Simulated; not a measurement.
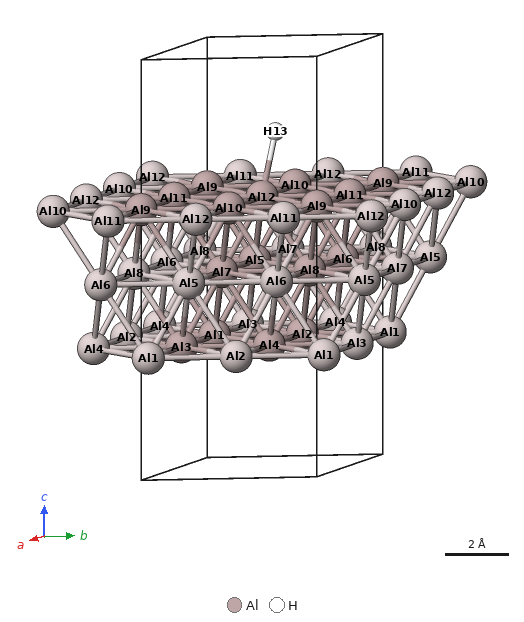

**Figure 1.** The structure (ball-and-stick view of the cell of the calculation, with the vacuum cut short, seen slightly off an axis; neighbours outside the cell are drawn fainter; atoms are numbered from 1 in the order of the input). An atom can appear more than once, as a periodic image.

**Run report: Al12H, single-point calculation (part 1 of 2)**

Al12H (slab, 13 atoms in the cell), computed with DFT PBE, scalar-relativistic, plane waves, PAW, PAW set soft_1, spin-polarised.

The structure derives from an entry of the Crystallography Open Database. Figures and captions count atoms from 1; the log counts them from 0 in places.

### Output
```
Engine: dft, aarch64-unknown-linux-gnu
Pseudopotentials: kind: paw
Pseudopotential: Al, paw, valence charge 3, recommended cutoff 420 eV (normal), [file]
Pseudopotential: H, paw, valence charge 1, recommended cutoff 420 eV (normal), [file]
Functional definition: PBE
  parameter kappa = 0.804
  parameter beta = 0.06672455060314922
  exchange = pbe_x(kappa = kappa, mu = beta*pi^2/3)
  correlation = pbe_c(beta = beta)
Crystal: 13 atoms, lattice volume = 610.688 Å³
Basis set: ecut = 420 eV, 12013 PW (Γ), exchange–correlation on 80×80×300 points (8 copies of the dense FFT grid, shifted against one another)
Bands: 32, of which v1, the nominal top of the filled ones, is band 19 counted from 1 (18 counted from 0)
Symmetry: 2 space group operations
k-points: 13 of 36 (time reversal used)
Non-local potential: Al, projectors of the file, l = 0: 2, l = 1: 2, l = 2: 1
Non-local potential: H, projectors of the file, l = 0: 2, l = 1: 1
PAW form: soft (Blöchl's): semilocal exchange-correlation on the pseudo side does not see the compensation charge
PAW one-centre angular grid: Al, 110 points (default); XC on 64 Gauss nodes
PAW one-centre angular grid: H, 110 points (default); XC on 64 Gauss nodes
Initial density: superposition of atomic densities (neutral atoms: chi_scale 0, normalization atom)
Starting moments: Σ|m| = 1 μB on 1 of 13 sites
Initial wavefunctions: pseudopotential atomic-orbital guess
Functional: x = pbe(κ = 0.804, μ = 0.2195149727645171), c = pbe(β = 0.06672455060314922)
SCF iter   1: F=—  HF=-6463.586003 eV  |F-HF|=—  |Δ(HF+E_count)|=         —  Δρ=8.86e-3 (↑8.86e-3 ↓8.72e-3)  dr2=1.22e1  dr2_m=2.89e-2  M=0.538 μB ∫|m|=0.828 μB  β_m=0.30  ethr=3.10e-3  p=0.000 e·Å  D=3.04e-7 V/Å  ΔV_dip=-0.00 eV  dr2_dipole=8.76e-3  V_vac-E_F(+/−)=6.46/6.46 eV  ⟨swp⟩=9.1  Hψ=5335  notcnv=0
efield: sawtooth ramp at fractional position 0.8196 (placed from the atoms, in the widest stretch of the axis that holds none; the zero of the levels goes with the place), width 0.0400; the density the first Hamiltonian is built on has a dipole p = 0.000 e·Å; the dipole correction subtracts the counter field D = 3.04e-7 V/Å, which shifts the + side's vacuum level by -0.00 eV against the − side's; the planar-averaged density in the ramp window peaks in size at 6.5e-7 e/Å³
preconditioner: auto → LDOS  [metal: Δε(μ)=0.056 eV  Ē_g=6.545 eV  σ=0.100 eV  W_gap=0.29  n_scr=52 (ndim 8)  ℏωp=9.1 eV  f_vac=0.512  D(μ)=5.22/eV (n_scr^D=8)]
spin=Collinear: LDOS preconditioning applied to the charge; magnetization (m = ρ↑ − ρ↓) channel mixes plain (no charge-response kernel on spin).
SCF iter   2: F=—  HF=-6462.386369 eV  |F-HF|=—  |Δ(HF+E_count)|=    1.20e0  Δρ=6.74e-3 (↑5.96e-3 ↓6.74e-3)  dr2=4.50e0  dr2_m=3.79e-2  M=0.472 μB ∫|m|=0.742 μB  β_m=0.30  ethr=3.10e-3  p=-0.021 e·Å  D=-6.13e-3 V/Å  ΔV_dip=0.13 eV  dr2_dipole=4.13e-2  V_vac-E_F(+/−)=5.69/5.56 eV  ⟨swp⟩=2.6  Hψ=1380  notcnv=0  defer=134  κ⁻¹=1.0e0(r=1)
SCF iter   3: F=—  HF=-6461.754500 eV  |F-HF|=—  |Δ(HF+E_count)|=   6.32e-1  Δρ=5.70e-3 (↑2.55e-3 ↓5.70e-3)  dr2=3.76e-1  dr2_m=6.26e-2  M=0.264 μB ∫|m|=0.594 μB  β_m=0.30  ethr=3.10e-3  p=-0.065 e·Å  D=-1.93e-2 V/Å  ΔV_dip=0.42 eV  dr2_dipole=5.68e-2  V_vac-E_F(+/−)=4.62/4.21 eV  ⟨swp⟩=3.1  Hψ=1372  notcnv=0  defer=134  κ⁻¹=3.5e-3(r=2)
SCF iter   4: F=—  HF=-6461.884821 eV  |F-HF|=—  |Δ(HF+E_count)|=   1.30e-1  Δρ=4.25e-3 (↑2.01e-3 ↓4.25e-3)  dr2=3.43e-1  dr2_m=4.07e-2  M=0.254 μB ∫|m|=0.540 μB  β_m=0.30  ethr=1.02e-3  p=-0.085 e·Å  D=-2.52e-2 V/Å  ΔV_dip=0.55 eV  dr2_dipole=3.82e-2  V_vac-E_F(+/−)=4.97/4.43 eV  ⟨swp⟩=3.2  Hψ=1560  notcnv=0  defer=117  κ⁻¹=2.4e-3(r=3)
SCF iter   5: F=—  HF=-6461.901621 eV  |F-HF|=—  |Δ(HF+E_count)|=   1.68e-2  Δρ=3.29e-3 (↑1.80e-3 ↓3.29e-3)  dr2=1.96e-1  dr2_m=2.92e-2  M=0.228 μB ∫|m|=0.491 μB  β_m=0.30  ethr=9.27e-4  p=-0.109 e·Å  D=-3.22e-2 V/Å  ΔV_dip=0.70 eV  dr2_dipole=1.89e-2  V_vac-E_F(+/−)=4.96/4.27 eV  ⟨swp⟩=1.3  Hψ=743  notcnv=0  defer=117  κ⁻¹=2.7e-4(r=4)
SCF iter   6: F=—  HF=-6461.907707 eV  |F-HF|=—  |Δ(HF+E_count)|=   6.09e-3  Δρ=2.68e-3 (↑1.41e-3 ↓2.68e-3)  dr2=3.49e-2  dr2_m=2.32e-2  M=0.195 μB ∫|m|=0.439 μB  β_m=0.30  ethr=5.31e-4  p=-0.130 e·Å  D=-3.85e-2 V/Å  ΔV_dip=0.83 eV  dr2_dipole=7.24e-3  V_vac-E_F(+/−)=4.84/4.00 eV  ⟨swp⟩=2.0  Hψ=1176  notcnv=0  defer=118  κ⁻¹=1.1e-5(r=5)
SCF iter   7: F=—  HF=-6461.926314 eV  |F-HF|=—  |Δ(HF+E_count)|=   1.86e-2  Δρ=1.97e-3 (↑1.48e-3 ↓1.97e-3)  dr2=5.42e-3  dr2_m=1.66e-2  M=0.173 μB ∫|m|=0.401 μB  β_m=0.30  ethr=9.44e-5  p=-0.143 e·Å  D=-4.23e-2 V/Å  ΔV_dip=0.91 eV  dr2_dipole=1.26e-3  V_vac-E_F(+/−)=4.91/4.00 eV  ⟨swp⟩=1.8  Hψ=956  notcnv=0  defer=118  κ⁻¹=6.9e-6(r=6)
SCF iter   8: F=—  HF=-6461.941446 eV  |F-HF|=—  |Δ(HF+E_count)|=   1.51e-2  Δρ=1.75e-3 (↑1.26e-3 ↓1.75e-3)  dr2=5.11e-3  dr2_m=1.26e-2  M=0.153 μB ∫|m|=0.361 μB  β_m=0.65  ethr=1.46e-5  p=-0.143 e·Å  D=-4.24e-2 V/Å  ΔV_dip=0.92 eV  dr2_dipole=1.48e-3  V_vac-E_F(+/−)=4.92/4.01 eV  ⟨swp⟩=2.2  Hψ=1129  notcnv=0  defer=118
Mixer restart at iter 8: flushing history
spin-set hold released at iteration 8 (site moments contracting): the magnetisation degrees of freedom join the quasi-Newton model from the next iteration; the mixer history was flushed
SCF iter   9: F=—  HF=-6461.962783 eV  |F-HF|=—  |Δ(HF+E_count)|=   2.13e-2  Δρ=1.45e-3 (↑7.94e-4 ↓1.45e-3)  dr2=9.48e-3  dr2_m=6.97e-3  M=0.111 μB ∫|m|=0.283 μB  β_m=0.65  ethr=1.38e-5  p=-0.145 e·Å  D=-4.29e-2 V/Å  ΔV_dip=0.93 eV  dr2_dipole=2.79e-3  V_vac-E_F(+/−)=4.92/4.00 eV  ⟨swp⟩=2.7  Hψ=1193  notcnv=0  defer=118
density mixer auto → msr1: a metal under ldos (density of states about μ 0.94 of a free-electron gas's, 52 screened modes)
SCF iter  10: F=—  HF=-6461.973452 eV  |F-HF|=—  |Δ(HF+E_count)|=   1.07e-2  Δρ=1.13e-3 (↑6.43e-4 ↓1.13e-3)  dr2=5.37e-3  dr2_m=4.33e-3  M=0.081 μB ∫|m|=0.226 μB  β_m=0.82  ethr=1.38e-5  p=-0.149 e·Å  D=-4.42e-2 V/Å  ΔV_dip=0.95 eV  dr2_dipole=1.40e-3  V_vac-E_F(+/−)=4.94/3.99 eV  ⟨swp⟩=2.0  Hψ=1084  notcnv=0  defer=118
SCF iter  11: F=—  HF=-6461.989762 eV  |F-HF|=—  |Δ(HF+E_count)|=   1.63e-2  Δρ=2.15e-4 (↑2.15e-4 ↓1.23e-4)  dr2=2.27e-3  dr2_m=5.11e-5  M=0.004 μB ∫|m|=0.033 μB  β_m=0.79  ethr=1.38e-5  p=-0.161 e·Å  D=-4.78e-2 V/Å  ΔV_dip=1.03 eV  dr2_dipole=5.23e-4  V_vac-E_F(+/−)=5.00/3.97 eV  ⟨swp⟩=3.1  Hψ=1527  notcnv=0  defer=120
SCF iter  12: F=—  HF=-6461.989817 eV  |F-HF|=—  |Δ(HF+E_count)|=   5.43e-5  Δρ=9.16e-5 (↑9.16e-5 ↓7.73e-5)  dr2=4.59e-4  dr2_m=1.33e-5  M=0.002 μB ∫|m|=0.018 μB  β_m=0.90  ethr=6.12e-6  p=-0.160 e·Å  D=-4.75e-2 V/Å  ΔV_dip=1.03 eV  dr2_dipole=1.15e-4  V_vac-E_F(+/−)=4.99/3.97 eV  ⟨swp⟩=1.6  Hψ=901  notcnv=0  defer=120
SCF iter  13: F=—  HF=-6461.989826 eV  |F-HF|=—  |Δ(HF+E_count)|=   9.77e-6  Δρ=2.78e-5 (↑2.78e-5 ↓2.24e-5)  dr2=1.27e-5  dr2_m=3.18e-6  M=0.002 μB ∫|m|=0.009 μB  β_m=0.88  ethr=1.24e-6  p=-0.158 e·Å  D=-4.69e-2 V/Å  ΔV_dip=1.01 eV  dr2_dipole=2.11e-6  V_vac-E_F(+/−)=4.99/3.97 eV  ⟨swp⟩=2.0  Hψ=1072  notcnv=0  defer=120
SCF iter  14: F=—  HF=-6461.989852 eV  |F-HF|=—  |Δ(HF+E_count)|=   2.57e-5  Δρ=1.23e-5 (↑6.38e-6 ↓1.23e-5)  dr2=4.89e-6  dr2_m=3.48e-7  M=0.001 μB ∫|m|=0.003 μB  β_m=0.82  ethr=3.44e-8  p=-0.158 e·Å  D=-4.69e-2 V/Å  ΔV_dip=1.01 eV  dr2_dipole=1.57e-6  V_vac-E_F(+/−)=4.98/3.97 eV  ⟨swp⟩=3.1  Hψ=1624  notcnv=0  defer=120
SCF iter  15: F=—  HF=-6461.989854 eV  |F-HF|=—  |Δ(HF+E_count)|=   1.44e-6  Δρ=3.90e-6 (↑2.12e-6 ↓3.90e-6)  dr2=3.83e-7  dr2_m=3.71e-8  M=0.000 μB ∫|m|=0.001 μB  β_m=0.85  ethr=1.32e-8  p=-0.158 e·Å  D=-4.69e-2 V/Å  ΔV_dip=1.01 eV  dr2_dipole=1.14e-7  V_vac-E_F(+/−)=4.98/3.97 eV  ⟨swp⟩=2.1  Hψ=1023  notcnv=0  defer=120
SCF iter  16: F=—  HF=-6461.989854 eV  |F-HF|=—  |Δ(HF+E_count)|=   2.64e-7  Δρ=8.29e-7 (↑7.96e-7 ↓8.29e-7)  dr2=1.24e-8  dr2_m=3.19e-9  M=0.000 μB ∫|m|=0.000 μB  β_m=0.86  ethr=2.70e-10  p=-0.158 e·Å  D=-4.69e-2 V/Å  ΔV_dip=1.01 eV  dr2_dipole=2.58e-9  V_vac-E_F(+/−)=4.98/3.97 eV  ⟨swp⟩=28.0  Hψ=9014  notcnv=0
SCF iter  17: F=—  HF=-6461.989854 eV  |F-HF|=—  |Δ(HF+E_count)|=   3.11e-8  Δρ=3.19e-7 (↑2.83e-7 ↓3.19e-7)  dr2=1.12e-9  dr2_m=4.43e-10  M=0.000 μB ∫|m|=0.000 μB  β_m=0.93  ethr=3.36e-11  p=-0.158 e·Å  D=-4.69e-2 V/Å  ΔV_dip=1.01 eV  dr2_dipole=2.87e-10  V_vac-E_F(+/−)=4.98/3.97 eV  ⟨swp⟩=11.2  Hψ=4893  notcnv=0
SCF iter  18: F=-6461.989854 eV  HF=-6461.989854 eV  |F-HF|=2.26e-10  |Δ(HF+E_count)|=   3.41e-9  Δρ=7.37e-8 (↑7.37e-8 ↓7.14e-8)  dr2=1.50e-10  dr2_m=1.87e-11  M=0.000 μB ∫|m|=0.000 μB  ethr=3.01e-12  p=-0.158 e·Å  D=-4.69e-2 V/Å  ΔV_dip=1.01 eV  dr2_dipole=9.68e-14  V_vac-E_F(+/−)=4.98/3.97 eV  ⟨swp⟩=8.3  Hψ=4375  notcnv=0
SCF 1 converged in 18 iterations: F = -6461.989854 eV  dr2 = 1.50e-10
  greatest PAW one-centre occupation: 0.469 electrons in one spin orbital (limit 2), on the Al atom at site 10 (counted from 0), in its partial waves of l = 0
```

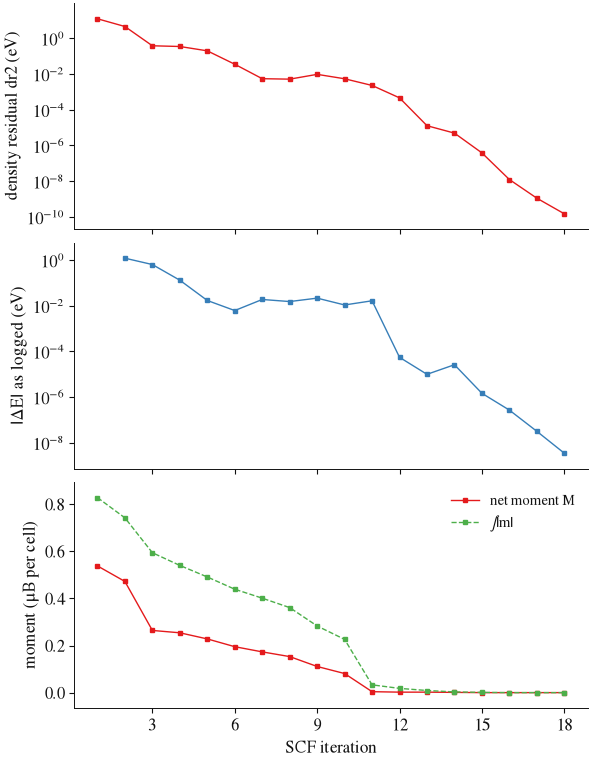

**Figure 2.** Convergence of the self-consistent field: density residual dr2, size of the energy change and magnetic moment against the SCF iteration. The residual falls almost steadily, with no more than small rises. The net moment goes from 0.5 to 0.0 μB per cell, and ∫|m| falls to zero.

```
WARN: the starting moments were not kept: the SCF closed with an absolute magnetisation of 2.0e-5 μB, where they sum to 1 μB in size (1 site). That is at most 0.1 of that sum. Measured as dr2_m measures the in/out step, that magnetisation stands 1.0e-11 eV from none, at or under the dr2_threshold of 1.0e-7 eV: it is no larger than a step whose dr2_m would equal this threshold. The system may hold no moment; this SCF shows only that its start led to no more than that. To try another start: raise the starting moments (crystal.atoms[].spin, magnetization.per_species, magnetization.initial_magnetization, or on a non-collinear deck that types none of these the spinor_matrix: blocks that start its atoms; where the total moment is fixed, keep their sum and leave initial_magnetization as it is; typed ones take the place of any that the run laid by itself, positive ones on a crystal's lanthanoids without a Hubbard term where scf.initial_density.shell_occupations: [] is typed) or, if the notice of its spin-set hold's release reads "site moments contracting" or "site moments show no strong build", lengthen the hold (scf.mixing.spin_hold: { on: { confirm: 4 } }). Each may lead to a state that holds a moment. A second SCF, from the converged charge density, with the starting moments and any scf.initial_density.shell_occupations laid on it anew, would have followed, and was not run: the deck does not ask for one (magnetization.retry_lost_moments is false, the default). To let it run, set magnetization.retry_lost_moments: true and run the deck again, where that key's refused combinations let it; where memory then withholds it, that run's warning says so.
SCF converged after 18 iterations
Magnetization: 0.0000 μB (18.5000 up, 18.5000 down)
Absolute magnetization: 0.0000 μB (∫|ρ↑−ρ↓|, with the PAW one-centre terms)
Spin contamination: 0.0000 ħ² per cell (⟨S²⟩ above its minimum at these occupations)
Per-site moments (μB) at R_I (Å): [(-3.2547716258322275e-8, 1.1677224289161516), (3.6402032164872856e-7, 1.1677224289161516), (2.2478953577346818e-6, 1.1677224289161516), (-3.254771622806546e-8, 1.1677224289161516), (2.1204052030535968e-7, 1.1677018012546072), (4.25292342711454e-7, 1.1677018012546074), (4.5977243348690353e-7, 1.1677018012546074), (2.1204052032236961e-7, 1.1677018012546072), (-6.993460967114561e-8, 1.1677018012546072), (-2.41822719398332e-7, 1.1677018012546074), (-2.418227194112359e-7, 1.1677018012546074), (4.815072182052861e-7, 0.8834784924729119), (6.079722406890915e-9, 0.8834784924729119)]
Free energy (F): -6461.989854 eV
Harris-Foulkes:  -6461.989854 eV  (|F-HF|=2.26e-10)
```

Time and hardware: the PBE single point behind this (13 atoms in its input) needed 48 s of wall time on 4 threads of Arm Neoverse N1, with a peak memory of 1.1 GiB. The command was `dft run input.yaml --threads 4 --pin off --max-ram 12288MiB --backend cpu --events-out ev --progress --plain --runs-dir out`. The host was shared with other jobs. The program was a development build.
